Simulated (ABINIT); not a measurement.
# Effective mass calculation of HfPbO3 (part 1 of 3)

The run: effective mass calculation of HfPbO3 (5 atoms in the cell). Method and program: Kohn-Sham DFT of a periodic cell, PBEsol, PseudoDojo NC SR PBEsol v0.4.1 standard, no spin polarisation (ABINIT 10.8.3).

The structure derives from a Materials Project entry.

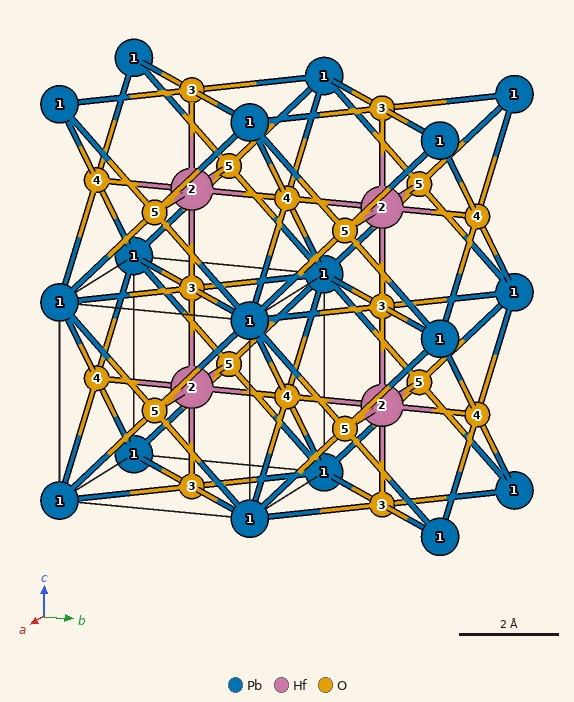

Fig. 1: The structure as given in the input (ball-and-stick view of the cell of the calculation, repeated 1 × 2 × 2, seen slightly off an axis; atoms are numbered from 1 in the order of the input). An atom can appear more than once, as a periodic image.

Key numbers:

```json
{"quantity": "outcome", "value": "converged"}
{"quantity": "space group (tolerance 0.01 Å)", "value": "Pm-3m (221)"}
{"quantity": "electrons treated", "value": "44"}
{"quantity": "free energy", "value": "−4798.1928 eV"}
{"quantity": "Fermi energy", "value": "4.696 eV"}
{"quantity": "pressure", "value": "−6.58 GPa"}
{"quantity": "largest force (length of the vector)", "value": "under 0.001 eV/Å"}
{"quantity": "hardware", "value": "1 thread of Arm Neoverse V1, 112 GiB of memory available, shared host"}
{"quantity": "wall time", "value": "2.6 min"}
{"quantity": "peak memory", "value": "0.59 GiB"}
```

Remarks:

Points of doubt noted for this run: cutoff too low for stress; mesh point may not be the band extremum. Spin–orbit coupling is left out, which matters for Hf and Pb. The cell is under a tension of 6.6 GPa at this level, so it is not at its equilibrium volume.

Input file:
```
# Datasets
ndtset 3

# Pseudopotentials
pp_dirpath "./"
pseudos "Pb.upf, Hf.upf, O.upf"

# Structure
acell 3*1.0
rprim
     7.8527210061     0.0000000000     0.0000000000
     0.0000000000     7.8527210061     0.0000000000
     0.0000000000     0.0000000000     7.8527210061
ntypat 3
znucl 82 72 8
natom 5
typat 1 2 3 3 3
xred
            0.0            0.0            0.0
            1/2            1/2            1/2
            1/2            1/2            0.0
            1/2            0.0            1/2
            0.0            1/2            1/2

# Plane-wave basis
ecut 979.609905 eV

# Exchange and correlation
ixc -116133

# Bands and occupations
occopt 1

# SCF cycle
nstep 80
diemac 6.0

# Output
iomode 3
prteig 0
prtebands 0

# Dataset 1: ground state
kptopt1 1
ngkpt1 5 5 5
nshiftk1 1
shiftk1 0.0 0.0 0.0
nband1 22
tolvrs1 1.0e-14
prtden1 1
prtwf1 0

# Datasets 2 and 3: the band edges
kptopt2 0
nkpt2 2
kpt2
  0.4000000000 0.4000000000 0.4000000000
  0.4000000000 0.0 0.0
istwfk2 2*1
nband2 28
getden2 1
kptopt3 0
nkpt3 2
kpt3
  0.4000000000 0.4000000000 0.4000000000
  0.4000000000 0.0 0.0
istwfk3 2*1
nband3 28
getden3 1

# Dataset 2: bands at fixed density
iscf2 -2
nbdbuf2 2
tolwfr2 1.0e-20
nstep2 200

# Dataset 3: effective masses
iscf3 -3
getwfk3 2
rfelfd3 2
rfdir3 1 1 1
nqpt3 1
qpt3 0.0 0.0 0.0
tolwfr3 1.0e-20
nbdbuf3 2
nstep3 200
efmas3 1
efmas_bands3 22 22 23 23
efmas_calc_dirs3 1
efmas_n_dirs3 5
efmas_dirs3
  1 0 0
  0 1 0
  0 0 1
  1 1 0
  1 1 1
efmas_ntheta3 40
prtwf3 0
prtden3 0
prtpot3 0
```

Command:
```bash
abinit run.abi > log 2>&1
```

Log:
```
.Version 10.8.3 of ABINIT
 DATASET    1 : space group Pm -3 m (#221); Bravais cP (primitive cubic)
================================================================================
 Values of the parameters that define the memory need for DATASET  1.
     intxc =       0    ionmov =       0      iscf =       7    lmnmax =       8
     lnmax =       8     mgfft =      45  mpssoang =       4    mqgrid =    3001
     natom =       5  nloc_mem =       1    nspden =       1   nspinor =       1
    nsppol =       1      nsym =      48    n1xccc =    2501    ntypat =       3
    occopt =       1   xclevel =       2
       mpw =        5013          nfft =       91125          nkpt =          10
================================================================================
================================================================================

 DATASET    2 : space group Pm -3 m (#221); Bravais cP (primitive cubic)
================================================================================
 Values of the parameters that define the memory need for DATASET  2.
     intxc =       0    ionmov =       0      iscf =      -2    lmnmax =       8
     lnmax =       8     mgfft =      45  mpssoang =       4    mqgrid =    3001
     natom =       5  nloc_mem =       1    nspden =       1   nspinor =       1
    nsppol =       1      nsym =      48    n1xccc =    2501    ntypat =       3
    occopt =       1   xclevel =       2
       mpw =        4998          nfft =       91125          nkpt =           2
================================================================================
================================================================================

 DATASET    3 : space group Pm -3 m (#221); Bravais cP (primitive cubic)
================================================================================
 Values of the parameters that define the memory need for DATASET  3 (RF).
     intxc =       0      iscf =      -3    lmnmax =      32     lnmax =       8
     mgfft =      45  mpssoang =       4    mqgrid =    3001     natom =       5
  nloc_mem =       1    nspden =       1   nspinor =       1    nsppol =       1
      nsym =      48    n1xccc =    2501    ntypat =       3    occopt =       1
   xclevel =       2
      nfft =       91125          nkpt =           2
================================================================================
================================================================================

--------------------------------------------------------------------------------
------------- Echo of variables that govern the present computation ------------
--------------------------------------------------------------------------------
 -outvars: echo values of preprocessed input variables --------
            acell      1.0000000000E+00  1.0000000000E+00  1.0000000000E+00 Bohr
              amu      2.07200000E+02  1.78490000E+02  1.59994000E+01
           diemac      6.00000000E+00
             ecut      3.60000000E+01 Hartree
           getden1          0
           getden2          1
           getden3          1
           getwfk1          0
           getwfk2          0
           getwfk3          2
             iscf1          7
             iscf2         -2
             iscf3         -3
              ixc     -116133
           jdtset        1    2    3
           kptopt1          1
           kptopt2          0
           kptopt3          0
         kptrlatt        5    0    0      0    5    0      0    0    5
          kptrlen1     3.92636050E+01
          kptrlen2     3.00000000E+01
          kptrlen3     3.00000000E+01
            natom           5
            nband1         22
            nband2         28
            nband3         28
           nbdbuf1          0
           nbdbuf2          2
           nbdbuf3          2
           ndtset           3
            ngfft          45      45      45
             nkpt1         10
             nkpt2          2
             nkpt3          2
             nqpt1          0
             nqpt2          0
             nqpt3          1
            nstep1         80
            nstep2        200
            nstep3        200
             nsym          48
           ntypat           3
        optdriver1          0
        optdriver2          0
        optdriver3          1
           prtden1          1
           prtden2          1
           prtden3          0
        prtebands           0
           prteig           0
            prtwf1          0
            prtwf2          1
            prtwf3          0
           rfelfd1          0
           rfelfd2          0
           rfelfd3          2
            rprim      7.8527210061E+00  0.0000000000E+00  0.0000000000E+00
                       0.0000000000E+00  7.8527210061E+00  0.0000000000E+00
                       0.0000000000E+00  0.0000000000E+00  7.8527210061E+00
           shiftk1     0.00000000E+00  0.00000000E+00  0.00000000E+00
           shiftk2     5.00000000E-01  5.00000000E-01  5.00000000E-01
           shiftk3     5.00000000E-01  5.00000000E-01  5.00000000E-01
          spgroup         221
           tolvrs1     1.00000000E-14
           tolvrs2     0.00000000E+00
           tolvrs3     0.00000000E+00
           tolwfr1     0.00000000E+00
           tolwfr2     1.00000000E-20
           tolwfr3     1.00000000E-20
            typat      1  2  3  3  3
           useylm1          0
           useylm2          0
           useylm3          1
           xangst      0.0000000000E+00  0.0000000000E+00  0.0000000000E+00
                       2.0777404986E+00  2.0777404986E+00  2.0777404986E+00
                       2.0777404986E+00  2.0777404986E+00  0.0000000000E+00
                       2.0777404986E+00  0.0000000000E+00  2.0777404986E+00
                       0.0000000000E+00  2.0777404986E+00  2.0777404986E+00
            xcart      0.0000000000E+00  0.0000000000E+00  0.0000000000E+00
                       3.9263605031E+00  3.9263605031E+00  3.9263605031E+00
                       3.9263605031E+00  3.9263605031E+00  0.0000000000E+00
                       3.9263605031E+00  0.0000000000E+00  3.9263605031E+00
                       0.0000000000E+00  3.9263605031E+00  3.9263605031E+00
             xred      0.0000000000E+00  0.0000000000E+00  0.0000000000E+00
                       5.0000000000E-01  5.0000000000E-01  5.0000000000E-01
                       5.0000000000E-01  5.0000000000E-01  0.0000000000E+00
                       5.0000000000E-01  0.0000000000E+00  5.0000000000E-01
                       0.0000000000E+00  5.0000000000E-01  5.0000000000E-01
            znucl       82.00000   72.00000    8.00000

================================================================================

 chkinp: Checking input parameters for consistency, jdtset=   1.

 chkinp: Checking input parameters for consistency, jdtset=   2.

 chkinp: Checking input parameters for consistency, jdtset=   3.

================================================================================
== DATASET  1 ==================================================================

--- !DatasetInfo
iteration_state: {dtset: 1, }
dimensions: {natom: 5, nkpt: 10, mband: 22, nsppol: 1, nspinor: 1, nspden: 1, mpw: 5013, }
cutoff_energies: {ecut:  36.0, pawecutdg:  -1.0, }
electrons: {nelect:   4.40000000E+01, charge:   0.00000000E+00, occopt:   1.00000000E+00, tsmear:   1.00000000E-02, }
meta: {optdriver: 0, ionmov: 0, optcell: 0, iscf: 7, paral_kgb: 0, }
...

 Real(R)+Recip(G) space primitive vectors, cartesian coordinates (Bohr,Bohr^-1):
 R(1)=  7.8527210  0.0000000  0.0000000  G(1)=  0.1273444  0.0000000  0.0000000
 R(2)=  0.0000000  7.8527210  0.0000000  G(2)=  0.0000000  0.1273444  0.0000000
 R(3)=  0.0000000  0.0000000  7.8527210  G(3)=  0.0000000  0.0000000  0.1273444
 Unit cell volume ucvol=  4.8423982E+02 bohr^3
 Angles (23,13,12)=  9.00000000E+01  9.00000000E+01  9.00000000E+01 degrees

 getcut: wavevector=  0.0000  0.0000  0.0000  ngfft=  45  45  45
         ecut(hartree)=     36.000   => boxcut(ratio)=   2.07451

--- Pseudopotential description ------------------------------------------------
- pspini: atom type   1  psp file is ./Pb.upf
  82.00000  14.00000  180301                  znucl, zion, pspdat
12 -116133 2 -1 1678                          pspcod,pspxc,lmax,lloc,mmax
     nproj     2     2     2     0

- pspini: atom type   2  psp file is ./Hf.upf
  72.00000  12.00000  180301                  znucl, zion, pspdat
12 -116133 3 -1 1656                          pspcod,pspxc,lmax,lloc,mmax
     nproj     2     2     2     2

- pspini: atom type   3  psp file is ./O.upf
   8.00000   6.00000  180301                  znucl, zion, pspdat
12 -116133 2 -1 936                           pspcod,pspxc,lmax,lloc,mmax
     nproj     2     2     1     0

   3.74021381E+03                                ecore*ucvol(ha*bohr**3)
--------------------------------------------------------------------------------

================================================================================

--- !BeginCycle
iteration_state: {dtset: 1, }
solver: {iscf: 7, nstep: 80, nline: 4, wfoptalg: 0, }
tolerances: {tolvrs: 1.00E-14, }
...
```
